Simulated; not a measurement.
# Run report: C₂H₅NOSSi, single-point calculation

C₂H₅NOSSi, multiplicity 3, SMILES CO[Si]1(S)C=N1, computed with UKS wB97X/def2-TZVPP.

The geometry comes from this level: PBE0-D4/def2-TZVP. Figures and captions count atoms from 1; the log counts them from 0 in places.

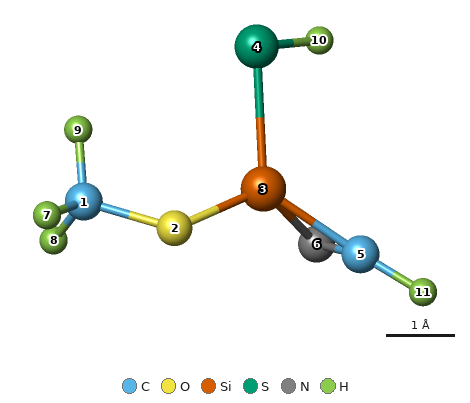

Figure 1. The structure as given in the input (ball-and-stick view, seen at a tilt; atoms are numbered from 1 in the order of the input).

## Input file
```yaml
crystal:
  periodic: [false, false, false]
  atoms:
    - {symbol: C, position_ang: [-0.352498, -0.589243, 1.923462]}
    - {symbol: O, position_ang: [-0.052922, -0.946431, 0.587429]}
    - {symbol: Si, position_ang: [0.222717, 0.036985, -0.665730]}
    - {symbol: S, position_ang: [1.527694, 1.582550, -0.056538]}
    - {symbol: C, position_ang: [-0.109950, -0.447701, -2.315031]}
    - {symbol: N, position_ang: [-0.995756, 0.394257, -1.878900]}
    - {symbol: H, position_ang: [-0.007103, -1.394092, 2.573026]}
    - {symbol: H, position_ang: [-1.431926, -0.470243, 2.046076]}
    - {symbol: H, position_ang: [0.142530, 0.340988, 2.216799]}
    - {symbol: H, position_ang: [1.199711, 2.352036, -1.108108]}
    - {symbol: H, position_ang: [-0.077195, -0.915907, -3.301886]}
basis:
  gaussian: {orbitals: def2-TZVPP}
magnetization: {spin_polarized: true, initial_magnetization: 2}
hamiltonian: {xc: {name: wB97X}}
accuracy: high
output: {forces: true}
```

Machine: 4 threads of Arm Neoverse V1, 23 GiB of memory available, shared host.

Launch command:
```bash
dft run in.yaml --threads 4 --pin off --events-out ev --progress --plain --max-ram 10444MiB
```

## What the program printed
```
Functional definition: wB97X
  name "wB97X"
  cite "Chai & Head-Gordon, J. Chem. Phys. 128, 084106 (2008) doi:10.1063/1.2834918"
  cite "Becke, J. Chem. Phys. 107, 8554 (1997) doi:10.1063/1.475007"
  parameter omega = 0.3/bohr
  parameter cx = 0.157706
  parameter cx1 = 0.726479
  parameter cx2 = 1.04760
  parameter cx3 = -5.70635
  parameter cx4 = 13.2794
  parameter css1 = -4.33879
  parameter css2 = 18.2308
  parameter css3 = -31.7430
  parameter css4 = 17.2901
  parameter cos1 = 2.37031
  parameter cos2 = -11.3995
  parameter cos3 = 6.58405
  parameter cos4 = -3.78132
  # The coefficients of nought are those of the uniform gas.
  exchange = spin_sum(e_x_unif_sr(omega)*poly(b97_u_x, 1 - cx, cx1, cx2, cx3, cx4)) + cx*exact_x_sr(omega)
      + exact_x_lr(omega)
  correlation = spin_sum(e_c_pw_same_spin*poly(b97_u_same, 1, css1, css2, css3, css4))
      + integral(e_c_pw_opposite_spin*poly(b97_u_opposite, 1, cos1, cos2, cos3, cos4))
4860 factors; integrals over basis functions are off by at most 5.1e-8 eV
558 factors; integrals over basis functions are off by at most 1.7e-9 eV
mean field evaluation 1: about -24394.7036 eV, gradient 4.5e1 eV
mean field evaluation 2: about -24392.8543 eV, gradient 5.2e1 eV
mean field evaluation 4: about -24403.7412 eV, gradient 3.3e0 eV
mean field evaluation 8: about -24404.0076 eV, gradient 5.2e-1 eV
mean field evaluation 16: about -24404.0149 eV, gradient 1.1e-2 eV
mean field evaluation 32: about -24404.0149 eV, gradient 5.0e-6 eV
mean field -24404.01486162 eV, -896.8310045291 hartree, gradient 7.5e-8 eV, S^2 2.011556; 0 other end points of the search recorded, 0 dependent functions left out
the calculation of the forces begins
reference -24404.01485821 eV, -896.8310044037 hartree; 32, 30 occupied and 246, 248 virtual orbitals, 4860 factors
Total energy: -24404.01485821 eV, -896.8310044037 hartree
Atom 0 at    -0.352498    -0.589243     1.923462 Å, force     0.023044    -0.017297     0.298176 eV/Å
Atom 1 at    -0.052922    -0.946431     0.587429 Å, force     0.069791     0.274613    -0.395748 eV/Å
Atom 2 at     0.222717     0.036985    -0.665730 Å, force    -0.162288     0.356771     0.815801 eV/Å
Atom 3 at     1.527694     1.582550    -0.056538 Å, force    -0.226463    -0.120569    -0.111724 eV/Å
Atom 4 at    -0.109950    -0.447701    -2.315031 Å, force     1.178756    -2.331857    -3.210645 eV/Å
Atom 5 at    -0.995756     0.394257    -1.878900 Å, force    -1.658503     2.168313     2.043319 eV/Å
Atom 6 at    -0.007103    -1.394092     2.573026 Å, force    -0.025575     0.055298    -0.031599 eV/Å
Atom 7 at    -1.431926    -0.470243     2.046076 Å, force     0.074427    -0.025924    -0.047614 eV/Å
Atom 8 at     0.142530     0.340988     2.216799 Å, force    -0.007963    -0.040348    -0.019759 eV/Å
Atom 9 at     1.199711     2.352036    -1.108108 Å, force     0.052756    -0.131554     0.072066 eV/Å
Atom 10 at    -0.077195    -0.915907    -3.301886 Å, force     0.682018    -0.187446     0.587727 eV/Å
Dipole moment:     0.172631     0.077952     0.398442 e Å
```

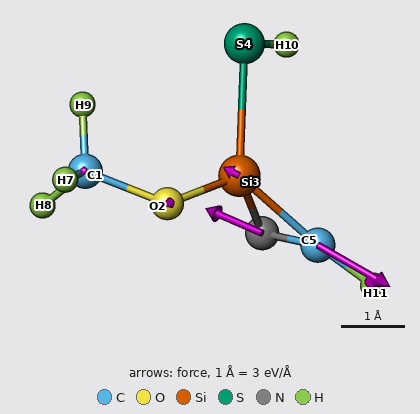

Figure 2. Forces on the atoms as pink arrows (ball-and-stick view, seen at a tilt; atoms are numbered from 1 in the order of the input); the smallest are left out. The largest act on C5 (4.14 eV/Å); N6 (3.41 eV/Å). The geometry is not a stationary point of this energy.

## Results in brief

```csv
quantity,value
outcome,converged
total energy,−24404.0149 eV
⟨S²⟩,2.012
SCF solution under orbital rotations,stable
largest force (length of the vector),4.139 eV/Å
dipole moment,2.12 D
wall time,1.7 min (CPU time 6.6 min)
peak memory,3.5 GiB
```
